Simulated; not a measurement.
# Bands by layer and vacuum level of bilayer HfNCl, part 3 of 4

Aim: the bands that angle-resolved photoemission would see on bilayer HfNCl, and the vacuum level.

DFT, PBEsol, plane-wave PAW, default files, scalar-relativistic (the session's first sound run).

So far, gap on the k-mesh (eV): step 3 (relaxing the atoms) 2.20.

### Step 4. Bands by layer (continued)

Window up to 4.5 eV. Shell moments, by row:

```
element  shell  occupied states an atom  centre of occupied part (eV)  rms width of occupied part (eV)  centre up to the window's top (eV)  rms width up to the window's top (eV)
     Cl     3s                    1.865                        -14.13                            2.073                              -14.02                                  2.483
     Cl     3p                    5.353                        -2.948                            1.282                              -2.824                                  1.565
     Hf     6s                   0.4999                        -9.013                            5.151                              -7.414                                  6.411
     Hf    6p*                    0.248                          -5.7                            4.794                              -2.902                                   5.95
     Hf     5d                    2.512                        -5.075                            4.077                              -1.216                                  5.348
     Hf     4f                    13.99                        -10.81                           0.4598                              -10.81                                 0.4814
      N     2s                    1.415                        -12.32                            2.068                              -12.08                                  2.849
      N     2p                    4.107                        -2.581                            1.782                              -2.237                                  2.248
```

The spectra weight each projected shell by its atomic cross section (Dirac–Hartree–Slater) and angular factor, for unpolarised light with the analyser at 90° from the beam. Broadening, on top of any smearing of the DOS itself: a Gaussian of 0.45 eV and a Lorentzian of 0.1 eV plus 0.03 times the binding energy (full widths), Fermi edge at 77 K. Each atom is damped by exp[−depth/(λ cos θ)], θ = 0° from the normal, λ from the universal curve. Curves are cut 10 eV under the photon energy, above any shell that the free atom's threshold puts out of reach, or at the lower edge of the window: 9.8 eV at 21.2 eV, 17.2 eV at 40.8 eV, 17.2 eV at 900 eV, 17.2 eV at 1486.7 eV and 17.2 eV at 8047.8 eV. A star in tables and legends marks shells that hold the states left over by the projection (0.3 % of the filled ones), a stand-in for orbitals that the files don't project on. Dipole terms alone, which is rough above 3 keV; no background, satellites or final-state effects.

Share of each shell in the spectrum's area (%), by photon energy:

```
shell  21.2 eV  40.8 eV  900 eV  1486.7 eV  8047.8 eV
Cl 3s      0.0      4.3     1.6        2.5       17.8
Cl 3p     45.5      5.0     1.9        1.9        2.6
Hf 6s      0.0      0.1     0.1        0.1        2.4
Hf 5d     21.0     23.0     1.2        2.4       12.5
Hf 4f      0.0     10.6    94.4       92.1       61.6
 N 2s      0.0      7.4     0.7        0.9        2.7
 N 2p     33.4     49.6     0.1        0.1        0.0
```

Regions along c: top from 19.8 to 26.9 Å, middle from 12.3 to 18.4 Å.

States with weight above 0.08 nearest the zero at K of the zone, within the window kept, -5.7 to 4.8 eV (levels that the program groups as degenerate share a row):

```
E (eV)  weight, total  weight, top  weight, middle
 -3.22           2.00         0.29            1.29
 -3.17           2.00         0.79            0.33
 -2.41           1.00         0.09            0.26
 -2.31           2.00         0.84            0.25
 -2.25           1.00         0.07            0.35
 -1.42           1.00         0.35            0.09
 -1.42           1.00         0.35            0.09
 -1.40           2.00         0.29            0.69
 -0.22           2.00         0.50            0.14
  2.21           2.00         0.50            0.31
```

States with weight above 0.08 nearest the zero at Γ of the zone, within the window kept, -5.7 to 4.8 eV (levels that the program groups as degenerate share a row):

```
E (eV)  weight, total  weight, top  weight, middle
 -2.53           1.00         0.28            0.24
 -2.08           1.00         0.22            0.45
 -1.52           2.00         0.07            1.54
 -1.43           2.00         0.55            0.73
 -1.39           2.00         0.94            0.10
 -1.36           2.00         0.45            0.93
 -0.21           1.00         0.26            0.19
  0.00           1.00         0.23            0.26
  3.33           2.00         0.49            0.52
  3.33           2.00         0.50            0.51
```

States with weight above 0.08 nearest the zero at M of the zone, within the window kept, -5.7 to 4.8 eV (levels that the program groups as degenerate share a row):

```
E (eV)  weight, total  weight, top  weight, middle
 -2.61           1.00         0.24            0.44
 -2.47           1.00         0.30            0.38
 -2.35           1.00         0.40            0.11
 -2.27           1.00         0.20            0.50
 -1.49           1.00         0.28            0.15
 -1.32           1.00         0.21            0.26
 -0.74           1.00         0.25            0.07
 -0.74           1.00         0.25            0.07
 -0.69           1.00         0.26            0.17
 -0.59           1.00         0.24            0.19
```

The largest force component on a free atom is 0.066 eV/Å. The relaxation held a dispersion term that this run leaves out, so the two needn't agree; the term doesn't enter the levels.

### Step 5. With spin–orbit coupling

This step: DFT, PBEsol, plane-wave PAW, default files, with spin-orbit coupling.

Spin–orbit coupling splits and shifts levels of heavy atoms, so the bands are solved again with spinors.

File input.yaml:

```yaml
crystal:
  lattice:
    - [3.5645868965, -3.0e-10, 0.0]
    - [-1.782293448, 3.0870228065, 0.0]
    - [0.0, 0.0, 30.7283645814]
  atoms:
    - { symbol: Cl, position: [0.0, 0.0, 0.7447945795] }
    - { symbol: Hf, position: [0.3333333333, 0.6666666667, 0.6868394016] }
    - { symbol: "N", position: [0.6666666667, 0.3333333333, 0.6726548718] }
    - { symbol: "N", position: [0.3333333333, 0.6666666667, 0.617208587] }
    - { symbol: Hf, position: [0.6666666667, 0.3333333333, 0.6030409667] }
    - { symbol: Cl, position: [0.0, 0.0, 0.5454709503] }
    - { symbol: Cl, position: [0.3333333333, 0.6666666667, 0.4545290497] }
    - { symbol: Hf, position: [0.6666666667, 0.3333333333, 0.3969590333] }
    - { symbol: "N", position: [0.0, 0.0, 0.382791413] }
    - { symbol: "N", position: [0.6666666667, 0.3333333333, 0.3273451282] }
    - { symbol: Hf, position: [0.0, 0.0, 0.3131605984] }
    - { symbol: Cl, position: [0.3333333333, 0.6666666667, 0.2552054205] }
kpoints:
  mp_grid: { grid: [12, 12, 1] }
  band_path:
    path:
      - [0.3333333333333, 0.3333333333333, 0.0]
      - [0.0, 0.0, 0.0]
      - [0.5, 0.0, 0.0]
      - [0.3333333333333, 0.3333333333333, 0.0]
    npoints: 20
scf:
  occupations: { method: fermi_dirac, width: 0.02 }
  n_extra_bands: 24
hamiltonian:
  xc: pbesol
  pseudopotentials: { kind: paw_fr }
output:
  forces: true
  write_potential: true
  volumetric_format: []
  fatbands: true
magnetization:
  noncollinear: true
  spin_orbit: true
```

Command:

```bash
$ dft run input.yaml --threads 4 --pin off --max-ram 14336MiB --backend cpu --events-out ev --progress --plain --runs-dir out
```

Numbers of over 12 decimals in the logs are rounded to 6 here.

What it wrote:

```text
[...]
non-collinear run that drives no moment, with spin-orbit: no starting moment large enough to seed its density (crystal.atoms[].spin), no starting occupations that ask for one, no magnetisation constraint and no magnetic field, so the semilocal B_xc is pinned to zero
Crystal: 12 atoms, lattice volume = 338.134 Å³
Basis set: ecut = 420 eV, 6529 PW (Γ), exchange–correlation on 48×48×432 points (8 copies of the dense FFT grid, shifted against one another)
Bands: 176, of which v1, the nominal top of the filled ones, is band 152 counted from 1 (151 counted from 0)
Symmetry: 12 space group operations + 12 with time reversal
[...]
k-points: 19 of 144
Projection manifold: j_resolved (fully-relativistic pseudo-atomic orbitals)
[...]
SCF iter   1: F=—  HF=-68258.710445 eV  |F-HF|=—  |Δ(HF+E_count)|=         —  Δρ=1.04e-1  dr2=5.24e1  dr2_m=0.00e0 (ungated)  ethr=3.10e-3  |M|=0.00e0 ∫|m|=0.00e0 μB  |m|>n=0.0e0 m-floor=0.0e0 τ_xc=0.0e0  β_m=0.30  ⟨swp⟩=6.9  Hψ=8285  notcnv=0  defer=28
[...]
spin=Noncollinear: Resta preconditioning applied to the charge; magnetization (m_x, m_y, m_z) channels mix plain (no charge-response kernel on spin).
SCF iter   2: F=—  HF=-68247.077756 eV  |F-HF|=—  |Δ(HF+E_count)|=    1.16e1  Δρ=3.90e-2  dr2=8.13e0  dr2_m=0.00e0 (ungated)  ethr=3.10e-3  |M|=0.00e0 ∫|m|=0.00e0 μB  |m|>n=0.0e0 m-floor=0.0e0 τ_xc=0.0e0  β_m=0.38  ⟨swp⟩=3.0  Hψ=3192  notcnv=0  defer=324
[...]
SCF iter  11: F=-68245.044422 eV  HF=-68245.044422 eV  |F-HF|=1.39e-8  |Δ(HF+E_count)|=   1.42e-7  Δρ=2.56e-6  dr2=1.65e-8  dr2_m=0.00e0 (ungated)  ethr=6.58e-11  |M|=0.00e0 ∫|m|=0.00e0 μB  |m|>n=0.0e0 m-floor=0.0e0 τ_xc=0.0e0  ⟨swp⟩=23.2  Hψ=17022  notcnv=0
SCF 1 converged in 11 iterations: F = -68245.044422 eV  dr2 = 1.65e-8
[...]
SCF converged after 11 iterations
Magnetization: |M| = 0.0000 μB,  M = (+0.0000, +0.0000, +0.0000) μB
Absolute magnetization: 0.0000 μB (∫|m|)
  site 0: m = (+0.0000, +0.0000, +0.0000) μB, |m| = 0.0000 μB  (R = 1.12 Å)
  site 1: m = (+0.0000, +0.0000, +0.0000) μB, |m| = 0.0000 μB  (R = 0.87 Å)
  site 2: m = (+0.0000, +0.0000, +0.0000) μB, |m| = 0.0000 μB  (R = 0.87 Å)
  site 3: m = (+0.0000, +0.0000, +0.0000) μB, |m| = 0.0000 μB  (R = 0.87 Å)
  site 4: m = (+0.0000, +0.0000, +0.0000) μB, |m| = 0.0000 μB  (R = 0.87 Å)
  site 5: m = (+0.0000, +0.0000, +0.0000) μB, |m| = 0.0000 μB  (R = 1.12 Å)
  site 6: m = (+0.0000, +0.0000, +0.0000) μB, |m| = 0.0000 μB  (R = 1.12 Å)
  site 7: m = (+0.0000, +0.0000, +0.0000) μB, |m| = 0.0000 μB  (R = 0.87 Å)
  site 8: m = (+0.0000, +0.0000, +0.0000) μB, |m| = 0.0000 μB  (R = 0.87 Å)
  site 9: m = (+0.0000, +0.0000, +0.0000) μB, |m| = 0.0000 μB  (R = 0.87 Å)
  site 10: m = (+0.0000, +0.0000, +0.0000) μB, |m| = 0.0000 μB  (R = 0.87 Å)
  site 11: m = (+0.0000, +0.0000, +0.0000) μB, |m| = 0.0000 μB  (R = 1.12 Å)
Free energy (F): -68245.044422 eV
[...]
Internal energy: -68245.044422 eV  (E = F + TS)
E sigma→0 (E₀):  -68245.044422 eV
Fermi energy:    4.907387 eV
[...]
--- Forces (eV/Å), atoms counted from 1 ---
  atom   1  Cl     0.00000000     0.00000000     0.04722399
  atom   2  Hf     0.00000000     0.00000000     0.04275694
  atom   3  N     -0.00000000    -0.00000000     0.00901607
  atom   4  N      0.00000000     0.00000000     0.01291282
  atom   5  Hf    -0.00000000    -0.00000000     0.04121749
  atom   6  Cl    -0.00000000    -0.00000000     0.01139028
  atom   7  Cl     0.00000000     0.00000000    -0.01139028
  atom   8  Hf     0.00000000     0.00000000    -0.04121749
  atom   9  N     -0.00000000    -0.00000000    -0.01291282
  atom  10  N      0.00000000     0.00000000    -0.00901607
  atom  11  Hf    -0.00000000    -0.00000000    -0.04275694
  atom  12  Cl    -0.00000000    -0.00000000    -0.04722399
  max |Σ_I F_I| component: 4.39e-17 eV/Å
--- Band table (eV; the first three rows and the last of 19) ---
  k-point 0: bands = [... 148 lower, 3.6156, 3.6156, 3.8221, 3.8221, 7.0878, 7.0878, 7.0885, 7.0885, ... 20 higher]
  k-point 1: bands = [... 148 lower, 3.6458, 3.6458, 3.7726, 3.7726, 7.1598, 7.1598, 7.1672, 7.1672, ... 20 higher]
  k-point 2: bands = [... 148 lower, 3.5613, 3.5613, 3.5842, 3.5842, 7.3040, 7.3040, 7.3391, 7.3391, ... 20 higher]
  k-point 18: bands = [... 148 lower, 3.6080, 3.6080, 3.6081, 3.6081, 6.0121, 6.0121, 6.0124, 6.0124, ... 20 higher]
```

Elapsed: 9.9 min, on 4 threads of Arm Neoverse V2, shared host; peak memory 5.2 GiB; 39 min of CPU time.

This step gave:

* free energy: -68245.0444 eV
* Fermi energy: 4.907 eV
* gap on the k-mesh: 2.190 eV
* gap on the path: 2.190 eV
* least direct gap on the path: 2.404 eV
* valence top on path: 0 eV
* ionisation potential, upper face: 6.555 eV
* upper vacuum level less the lowest empty level (Kohn–Sham affinity): 4.365 eV
* ionisation potential, lower face: 6.555 eV

The electronic bands at the labelled points (eV, zero at the valence-band maximum; v1 is the highest filled band, c1 the lowest empty one):

```
point     v4     v3     v2     v1    c1    c2    c3    c4
    K  -0.21  -0.21  -0.21  -0.21  2.19  2.19  2.19  2.19
    Γ  -0.21  -0.21   0.00   0.00  3.27  3.27  3.27  3.27
    M  -0.65  -0.65  -0.57  -0.57  3.38  3.38  3.43  3.43
    K  -0.21  -0.21  -0.21  -0.21  2.19  2.19  2.19  2.19
```

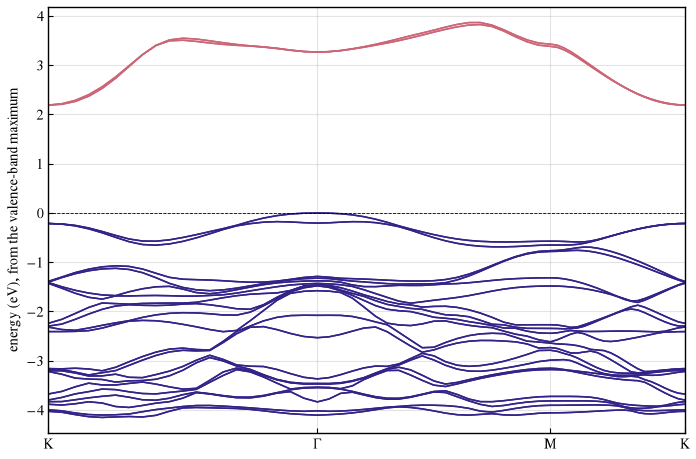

Electronic bands along the path; lines of filled and empty bands in two colours.

Side by side:

```
                                                                quantity  this run  base run  difference
                                   ionisation potential, upper face (eV)    6.5551    6.5599    -0.00480
upper vacuum level less the lowest empty level (Kohn–Sham affinity) (eV)    4.3651    4.3554     0.00970
                                                  gap on the k-mesh (eV)    2.1899    2.2045     -0.0146
```

The path shows an indirect gap of 2.19 eV (valence top at Γ, conduction bottom at K). The least direct gap is 2.40 eV.

(Part 3 of 4 ends here.)

[Logs are printed without paths, hosts, clocks, repeated set-up lines and the standing remarks that a program may print on its own settings, such as how far it seeks lower states.]

[Hosts, paths, dates, database ids (printed as entryN), source tags and the programs' standing remarks are cut or masked in the printed files.]

[Maps of the electrostatic potential energy from the program leave out the sawtooth potential of an applied field or a dipole correction, so their vacuum need not be flat; work functions include it.]
